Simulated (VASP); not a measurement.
# A VASP study of B2O3 (PBEsol + D3(BJ)): structure first, properties next

What structure does B2O3 take at this level, and what are its properties? The steps: full relaxation (PBEsol + D3(BJ)), second relaxation, single point with fields (PBEsol + D3(BJ)), bands along the symmetry lines (PBEsol + D3(BJ)), total and projected DOS (PBEsol + D3(BJ)), zone-centre phonons (PBEsol + D3(BJ)), volume scan with PBEsol + D3(BJ), fit for PBEsol + D3(BJ) and response to an electric field (PBEsol + D3(BJ)). The start is a cell from a database of measured crystal structures.

Program: VASP 6.6.1. Level of theory: PBEsol with D3(BJ); plane waves and PAW (B, O). Results are calculated unless marked as measured.

### Step 1. Set-up

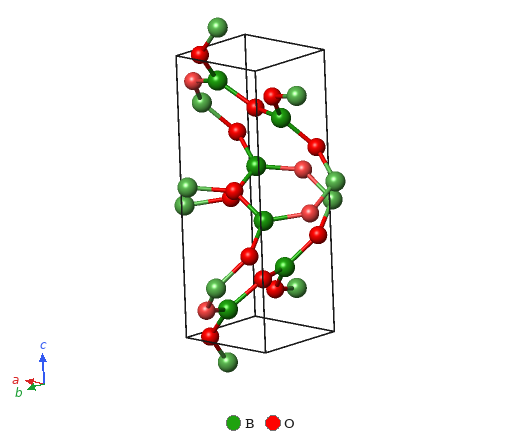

The cell as given, from a free direction (boron green, oxygen red). Some periodic images of atoms are drawn too.

As a file:

```xyz
15
Lattice="4.3358 0.0000 0.0000 -2.1679 3.7549 0.0000 0.0000 0.0000 8.3397" Properties=species:S:1:pos:R:3 pbc="T T T"
B     1.2160    0.8633    1.8714
B     2.9802    0.6214    4.6513
B     2.3075    2.2702    7.4312
B     0.1396    1.4847    6.4683
B    -0.9519    2.8917    3.6884
B     0.8123    3.1335    0.9085
O     2.2852    0.5546    1.0691
O     2.7129    1.7017    3.8490
O     1.5056    1.4986    6.6289
O    -0.6623    2.2563    7.2706
O     0.1173    3.2003    4.4907
O     0.5450    2.0532    1.7108
O     0.6968    0.0000    2.7799
O    -0.3484    0.6034    5.5598
O     1.8195    3.1515    0.0000
```

### Step 2. Full relaxation (PBEsol + D3(BJ))

The start need not lie at this functional's minimum. ISIF = 3 frees volume, shape and positions, and EDIFFG sets the threshold on forces and stress at which the search stops. PBEsol restores the gradient expansion of exchange and is tuned for the cells of solids. A dispersion term adds the long-range attraction that semilocal functionals lack. D3 with Becke-Johnson damping keeps a finite attraction at short range.

INCAR

```
SYSTEM = B2O3
PREC = Accurate
ENCUT = 520
EDIFF = 1E-06
NELM = 100
ISMEAR = 0
SIGMA = 0.05
LREAL = .FALSE.
ALGO = Normal
GGA = PS
IVDW = 12
NBANDS = 51
LORBIT = 11
LWAVE = .FALSE.
LCHARG = .FALSE.
KPAR = 8
IBRION = 2
NSW = 60
ISIF = 3
EDIFFG = -0.01
```

POSCAR

```
B2O3
1.0
    4.3358000000      0.0000000000      0.0000000000
   -2.1679000000      3.7549129457      0.0000000000
    0.0000000000      0.0000000000      8.3397000000
B O
6 9
Direct
    0.3954000000      0.2299000000      0.2244000000
    0.7701000000      0.1655000000      0.5577333333
    0.8345000000      0.6046000000      0.8910666667
    0.2299000000      0.3954000000      0.7756000000
    0.1655000000      0.7701000000      0.4422666667
    0.6046000000      0.8345000000      0.1089333333
    0.6009000000      0.1477000000      0.1282000000
    0.8523000000      0.4532000000      0.4615333333
    0.5468000000      0.3991000000      0.7948666667
    0.1477000000      0.6009000000      0.8718000000
    0.4532000000      0.8523000000      0.5384666667
    0.3991000000      0.5468000000      0.2051333333
    0.1607000000      0.0000000000      0.3333333333
    0.0000000000      0.1607000000      0.6666666667
    0.8393000000      0.8393000000      0.0000000000
```

KPOINTS

```
Automatic mesh
0
Gamma
6 6 3
0 0 0
```

PAW data sets: B and O (PBE family, release 64).

On the command line:

```bash
$ mpirun -np 8 vasp_std
```

Output:

```text
[banner, memory and clock lines left out]
running    8 mpi-ranks, on    1 nodes
 distrk:  each k-point on    1 cores,    8 groups
 distr:  one band on    1 cores,    1 groups

 POSCAR found type information on POSCAR B O
 POSCAR found :  2 types and      15 ions
|                                                                             |
|           W    W    AA    RRRRR   N    N  II  N    N   GGGG   !!!           |
|           W    W   A  A   R    R  NN   N  II  NN   N  G    G  !!!           |
|           W    W  A    A  R    R  N N  N  II  N N  N  G       !!!           |
|           W WW W  AAAAAA  RRRRR   N  N N  II  N  N N  G  GGG   !            |
|           WW  WW  A    A  R   R   N   NN  II  N   NN  G    G                |
|           W    W  A    A  R    R  N    N  II  N    N   GGGG   !!!           |
|                                                                             |
|     For optimal performance we recommend to set                             |
|       NCORE = 2 up to number-of-cores-per-socket                            |
|     NCORE specifies how many cores store one orbital (NPAR=cpu/NCORE).      |
|     This setting can greatly improve the performance of VASP for DFT.       |
|     The default, NCORE=1 might be grossly inefficient on modern             |
|     multi-core architectures or massively parallel machines. Do your        |
|     Unfortunately you need to use the default for GW and RPA                |
|     calculations (for HF NCORE is supported but not extensively tested      |
|     yet).                                                                   |
|                                                                             |

|                                                                             |
|               ----> ADVICE to this user running VASP <----                  |
|                                                                             |
|     You enforced a specific xc type in the INCAR file but a different       |
|     [... a line on the potential file left out ...]
|     I HOPE YOU KNOW WHAT YOU ARE DOING!                                     |
|                                                                             |

 LDA part: xc-table for (Slater+PW92), standard interpolation
 POSCAR, INCAR and KPOINTS ok, starting setup
 FFT: planning ... GRIDC
 FFT: planning ... GRID_SOFT
 FFT: planning ... GRID
 WAVECAR not read
 entering main loop
       N       E                     dE             d eps       ncg     rms          rms(c)
DAV:   1     0.376385684916E+03    0.37639E+03   -0.39887E+04  1734   0.135E+03
DAV:   2    -0.110899414163E+03   -0.48729E+03   -0.47503E+03  2060   0.323E+02
DAV:   3    -0.134580470838E+03   -0.23681E+02   -0.23544E+02  2124   0.724E+01
DAV:   4    -0.134825264206E+03   -0.24479E+00   -0.24455E+00  2196   0.798E+00
DAV:   5    -0.134827843067E+03   -0.25789E-02   -0.25780E-02  2137   0.797E-01    0.209E+01
DAV:   6    -0.125614767665E+03    0.92131E+01   -0.29176E+01  1982   0.245E+01    0.807E+00
DAV:   7    -0.125274606942E+03    0.34016E+00   -0.75212E-01  2108   0.398E+00    0.475E+00
DAV:   8    -0.125156636638E+03    0.11797E+00   -0.38652E-01  2180   0.301E+00    0.489E-01
DAV:   9    -0.125153178155E+03    0.34585E-02   -0.21390E-02  2036   0.731E-01    0.203E-01
DAV:  10    -0.125153864457E+03   -0.68630E-03   -0.32046E-03  2228   0.259E-01    0.664E-02
DAV:  11    -0.125154035321E+03   -0.17086E-03   -0.22917E-04  2220   0.858E-02    0.214E-02
DAV:  12    -0.125154068056E+03   -0.32734E-04   -0.41272E-05  1972   0.335E-02    0.975E-03
DAV:  13    -0.125154072790E+03   -0.47346E-05   -0.97792E-06  2116   0.230E-02    0.384E-03
DAV:  14    -0.125154073089E+03   -0.29900E-06   -0.21067E-06  1420   0.945E-03
   1 F= -.12628936E+03 E0= -.12628936E+03  d E =-.126289E+03
 curvature:   0.00 expect dE= 0.000E+00 dE for cont linesearch  0.000E+00
 trial: gam= 0.00000 g(F)=  0.691E-01 g(S)=  0.206E-01 ort = 0.000E+00 (trialstep = 0.100E+01)
 search vector abs. value=  0.896E-01
 bond charge predicted
       N       E                     dE             d eps       ncg     rms          rms(c)
DAV:   1    -0.125189638060E+03   -0.35565E-01   -0.10872E+01  1748   0.170E+01    0.181E+00
DAV:   2    -0.125149711924E+03    0.39926E-01   -0.33763E-01  2220   0.291E+00    0.710E-01
DAV:   3    -0.125143969286E+03    0.57426E-02   -0.27898E-02  2044   0.894E-01    0.256E-01
DAV:   4    -0.125142929417E+03    0.10399E-02   -0.36261E-03  2068   0.346E-01    0.142E-01
DAV:   5    -0.125142685436E+03    0.24398E-03   -0.82915E-04  2140   0.155E-01    0.297E-02
DAV:   6    -0.125142686827E+03   -0.13913E-05   -0.89117E-05  2028   0.470E-02    0.206E-02
DAV:   7    -0.125142687246E+03   -0.41900E-06   -0.20792E-05  2132   0.248E-02    0.831E-03
DAV:   8    -0.125142686428E+03    0.81820E-06   -0.15275E-06  1404   0.928E-03
   2 F= -.12626208E+03 E0= -.12626208E+03  d E =0.272831E-01
[... from here on, the cycles between the ionic steps are left out ...]
   3 F= -.12630613E+03 E0= -.12630613E+03  d E =-.167675E-01
   4 F= -.12631076E+03 E0= -.12631076E+03  d E =-.462644E-02
   5 F= -.12631077E+03 E0= -.12631077E+03  d E =-.463753E-02
   6 F= -.12631448E+03 E0= -.12631448E+03  d E =-.371585E-02
   7 F= -.12631558E+03 E0= -.12631558E+03  d E =-.481051E-02
   8 F= -.12631777E+03 E0= -.12631777E+03  d E =-.219237E-02
   9 F= -.12632007E+03 E0= -.12632007E+03  d E =-.448813E-02
  10 F= -.12631806E+03 E0= -.12631806E+03  d E =-.248194E-02
  11 F= -.12632039E+03 E0= -.12632039E+03  d E =-.480959E-02
  12 F= -.12632092E+03 E0= -.12632092E+03  d E =-.531052E-03
  13 F= -.12632246E+03 E0= -.12632246E+03  d E =-.207441E-02
  14 F= -.12632521E+03 E0= -.12632521E+03  d E =-.482352E-02
  15 F= -.12632936E+03 E0= -.12632936E+03  d E =-.897704E-02
  16 F= -.12633213E+03 E0= -.12633213E+03  d E =-.117429E-01
  17 F= -.12633220E+03 E0= -.12633220E+03  d E =-.118118E-01
  18 F= -.12633272E+03 E0= -.12633272E+03  d E =-.518706E-03
  19 F= -.12633288E+03 E0= -.12633288E+03  d E =-.676341E-03
  20 F= -.12633306E+03 E0= -.12633306E+03  d E =-.188436E-03
  21 F= -.12633328E+03 E0= -.12633328E+03  d E =-.399893E-03
  22 F= -.12633335E+03 E0= -.12633335E+03  d E =-.785423E-04
  23 F= -.12633337E+03 E0= -.12633337E+03  d E =-.948057E-04
  24 F= -.12633345E+03 E0= -.12633345E+03  d E =-.779549E-04
  25 F= -.12633361E+03 E0= -.12633361E+03  d E =-.235856E-03
  26 F= -.12633358E+03 E0= -.12633358E+03  d E =-.207101E-03
  27 F= -.12633365E+03 E0= -.12633365E+03  d E =-.280014E-03
  28 F= -.12633371E+03 E0= -.12633371E+03  d E =-.634655E-04
  29 F= -.12633376E+03 E0= -.12633376E+03  d E =-.109533E-03
 curvature:  -1.49 expect dE=-0.130E-03 dE for cont linesearch -0.268E-09
 trial: gam= 0.19609 g(F)=  0.644E-04 g(S)=  0.232E-04 ort =-0.579E-06 (trialstep = 0.286E+00)
 search vector abs. value=  0.159E-03
 bond charge predicted
       N       E                     dE             d eps       ncg     rms          rms(c)
DAV:   1    -0.125171689381E+03    0.13354E-03   -0.20639E-03  1740   0.231E-01    0.241E-02
DAV:   2    -0.125171682633E+03    0.67484E-05   -0.57374E-05  2116   0.369E-02    0.716E-03
DAV:   3    -0.125171681855E+03    0.77792E-06   -0.22498E-06  1556   0.765E-03
  30 F= -.12633378E+03 E0= -.12633378E+03  d E =-.231702E-04
 ZBRENT: can't locate minimum, use default step
 trial-energy change:   -0.000023  1 .order   -0.000023   -0.000025   -0.000022
 step:   1.1450(harm=  2.0424)  dis= 0.00083  next Energy=  -126.333850 (dE=-0.894E-04)
 reached required accuracy - stopping structural energy minimisation
```

The job ended after 2.4 min (8 MPI ranks of Intel Xeon 6975P-C (Granite Rapids), shared host; peak memory 2.9 GiB; 19 min of CPU time).

Lines that name or quote the potential files are left out of all logs, and their timing lines are given in words.

OUTCAR, selected parts (step 2):

```text
ion  position               nearest neighbor table
   1  0.395  0.230  0.224-  13 1.36   7 1.37  12 1.38
   2  0.770  0.166  0.558-  14 1.36   8 1.37  11 1.38
   3  0.834  0.605  0.891-  15 1.36   9 1.37  10 1.38
   4  0.230  0.395  0.776-  14 1.36  10 1.37   9 1.38
   5  0.166  0.770  0.442-  13 1.36  11 1.37   8 1.38
   6  0.605  0.834  0.109-  15 1.36  12 1.37   7 1.38
   7  0.601  0.148  0.128-   1 1.37   6 1.38
   8  0.852  0.453  0.462-   2 1.37   5 1.38
   9  0.547  0.399  0.795-   3 1.37   4 1.38
  10  0.148  0.601  0.872-   4 1.37   3 1.38
  11  0.453  0.852  0.538-   5 1.37   2 1.38
  12  0.399  0.547  0.205-   6 1.37   1 1.38
  13  0.161  0.000  0.333-   1 1.36   5 1.36
  14  0.000  0.161  0.667-   4 1.36   2 1.36
  15  0.839  0.839  0.000-   3 1.36   6 1.36

  LATTYP: Found a hexagonal cell.
 ALAT       =     4.3358000000
 C/A-ratio  =     1.9234512662

 Subroutine GETGRP returns: Found  6 space group operations
 (whereof  2 operations were pure point group operations)

The static configuration has the point symmetry C_2 .
 The point group associated with its full space group is D_3 .

 Found     17 irreducible k-points:

   k-points           NKPTS =     17   k-points in BZ     NKDIM =     17   number of bands    NBANDS=     51

   dimension x,y,z NGX =    32 NGY =   32 NGZ =   64
   dimension x,y,z NGXF=    64 NGYF=   64 NGZF=  128

   ENCUT  =  520.0 eV  38.22 Ry    6.18 a.u.   8.06  8.06 15.51*2*pi/ulx,y,z

   NELECT =      72.0000    total number of electrons

 k-points in reciprocal lattice and weights: Automatic mesh
   0.00000000  0.00000000  0.00000000       0.009
   0.16666667  0.00000000  0.00000000       0.056
   0.33333333  0.00000000  0.00000000       0.056
   0.50000000  0.00000000  0.00000000       0.028
   0.16666667  0.16666667  0.00000000       0.056
   0.33333333  0.16666667  0.00000000       0.111
   0.33333333  0.33333333  0.00000000       0.019
   0.00000000  0.00000000  0.33333333       0.019
   0.16666667  0.00000000  0.33333333       0.056
[...]
-0.16666667  0.50000000  0.33333333       0.111
   0.33333333  0.33333333  0.33333333       0.037

 Edisp (eV)   -1.16194

 average (electrostatic) potential at core
       1 -30.9586       2 -30.9586       3 -30.9586       4 -30.9586       5 -30.9586
       6 -30.9586       7 -73.1329       8 -73.1329       9 -73.1329      10 -73.1329
      11 -73.1329      12 -73.1329      13 -73.1104      14 -73.1104      15 -73.1104

 E-fermi :   0.5621

 k-point     1 :       0.0000    0.0000    0.0000
  band No.  band energies     occupation
    ...
     32      -0.4365      2.00000
     33      -0.2407      2.00000
     34      -0.2407      2.00000
     35       0.0618      2.00000
     36       0.0675      2.00000
     37       6.8445      0.00000
     38       7.0516      0.00000
     39       7.0516      0.00000
     40       7.8428      0.00000
     41      10.2057      0.00000
    ...

 k-point     2 :       0.1667    0.0000    0.0000
  band No.  band energies     occupation
    ...
     32      -0.3848      2.00000
     33      -0.2941      2.00000
     34      -0.2704      2.00000
     35       0.1051      2.00000
     36       0.1370      2.00000
     37       6.9184      0.00000
     38       7.2457      0.00000
     39       7.3838      0.00000
     40       8.3304      0.00000
     41       9.9803      0.00000
    ...

 k-point     3 :       0.3333    0.0000    0.0000
  band No.  band energies     occupation
    ...
     32      -0.1717      2.00000
     33      -0.0692      2.00000
     34      -0.0012      2.00000
     35       0.1822      2.00000
     36       0.2534      2.00000
     37       7.0253      0.00000
     38       7.7865      0.00000
     39       8.0962      0.00000
     40       9.3575      0.00000
     41       9.5551      0.00000
    ...

 Edisp (eV)   -1.16210

  Total       0.01570     0.01570    -0.07638    -0.00000     0.00000     0.00000
  in kB       0.18979     0.18979    -0.92303    -0.00000     0.00000     0.00000
  external pressure =       -0.18 kB  Pullay stress =        0.00 kB

  energy-cutoff  :      520.00
  volume of cell :      132.58
      direct lattice vectors                 reciprocal lattice vectors
     4.325555114 -0.000000000  0.000000000     0.231184200  0.133474260  0.000000000
    -2.162777557  3.746040615  0.000000000     0.000000000  0.266948521  0.000000000
     0.000000000 -0.000000000  8.181869414    -0.000000000 -0.000000000  0.122221457

 POSITION                                       TOTAL-FORCE (eV/Angst)
 -----------------------------------------------------------------------------------
      1.19586      0.89791      1.85057        -0.005937     -0.004451     -0.005709
      2.95002      0.58669      4.57786         0.006823     -0.002916     -0.005709
      2.34246      2.26145      7.30515        -0.000886      0.007367     -0.005709
      0.17968      1.48459      6.33130        -0.000886     -0.007367      0.005709
     -0.96692      2.84813      3.60401        -0.005937      0.004451      0.005709
      0.78724      3.15935      0.87672         0.006823      0.002916      0.005709
      2.25659      0.59416      1.02853        -0.000934      0.004419     -0.004347
      2.68270      1.65718      3.75582        -0.003360     -0.003019     -0.004347
      1.54905      1.49470      6.48311         0.004294     -0.001401     -0.004347
     -0.61373      2.25134      7.15334         0.004294      0.001401      0.004347
      0.09381      3.15188      4.42605        -0.000934     -0.004419      0.004347
      0.51992      2.08886      1.69876        -0.003360      0.003019      0.004347
      0.65076     -0.00000      2.72729        -0.008681     -0.000000     -0.000000
     -0.32538      0.56358      5.45458         0.004340     -0.007518     -0.000000
      1.83740      3.18247      0.00000         0.004340      0.007518      0.000000
 -----------------------------------------------------------------------------------
    total drift:                               -0.000004     -0.000003      0.000002

  FREE ENERGIE OF THE ION-ELECTRON SYSTEM (eV)
  ---------------------------------------------------
  free  energy   TOTEN  =      -126.3337835104 eV

  energy  without entropy=     -126.3337835104  energy(sigma->0) =     -126.33378351

 reached required accuracy - stopping structural energy minimisation

 total charge
# of ion       s       p       d       tot
------------------------------------------
    1        0.722   1.418   0.000   2.140
    2        0.722   1.418   0.000   2.140
    3        0.722   1.418   0.000   2.140
    4        0.722   1.418   0.000   2.140
    5        0.722   1.418   0.000   2.140
    6        0.722   1.418   0.000   2.140
    7        1.549   3.694   0.000   5.243
    8        1.549   3.694   0.000   5.243
    9        1.549   3.694   0.000   5.243
   10        1.549   3.694   0.000   5.243
   11        1.549   3.694   0.000   5.243
   12        1.549   3.694   0.000   5.243
   13        1.548   3.712   0.000   5.260
   14        1.548   3.712   0.000   5.260
   15        1.548   3.712   0.000   5.260
--------------------------------------------------
tot         18.269  41.806   0.000  60.075

[... 3 further parts left out ...]
```

CONTCAR:

```
B2O3
   1.00000000000000
     4.3255551144676252   -0.0000000000000000    0.0000000000000000
    -2.1627775572338126    3.7460406145703042    0.0000000000000000
     0.0000000000000000   -0.0000000000000000    8.1818694139529278
  B               O
     6     9
Direct
     0.3963102902531181    0.2396948249864458    0.2261794202806691
     0.7603051750135541    0.1566154652666723    0.5595127535806661
     0.8433845347333280    0.6036897097468821    0.8928460869806649
     0.2396948249864460    0.3963102902531180    0.7738205797193309
     0.1566154652666724    0.7603051750135543    0.4404872464193338
     0.6036897097468819    0.8433845347333278    0.1071539130193349
     0.6009926312280309    0.1586110920711091    0.1257087707707572
     0.8413889079288909    0.4423815391569221    0.4590421040707544
     0.5576184608430781    0.3990073687719689    0.7923754374707599
     0.1586110920711092    0.6009926312280310    0.8742912292292431
     0.4423815391569222    0.8413889079288909    0.5409578959292460
     0.3990073687719689    0.5576184608430781    0.2076245625292398
     0.1504456448516364    0.0000000000000000    0.3333333332999970
     0.0000000000000001    0.1504456448516366    0.6666666667000030
     0.8495543551483634    0.8495543551483633    0.0000000000000000
```

The gap is read on the k-mesh alone, so it is an upper bound where the band edges lie off the mesh. The PAW data sets were made with PBE, which is usual practice but a small mismatch for other functionals. The run keeps the 6 symmetry operations of its start, so it cannot find a distortion of lower symmetry.

(Part 1 of 7 ends here.)

[Lines on the potential files, build, host, timing and source positions are cut from VASP's logs without a mark.]

[Logs are printed without paths, hosts, clocks, repeated set-up lines and the standing remarks that a program may print on its own settings, such as how far it seeks lower states.]

[Hosts, paths, dates, database ids (printed as entryN), source tags and the programs' standing remarks are cut or masked in the printed files.]

[A measured line is paired with the nearest computed mode of its activity, which favours agreement.]

[In band tables of VASP the shares of atoms and orbitals are scaled to a sum of 1 inside the atoms' spheres.]
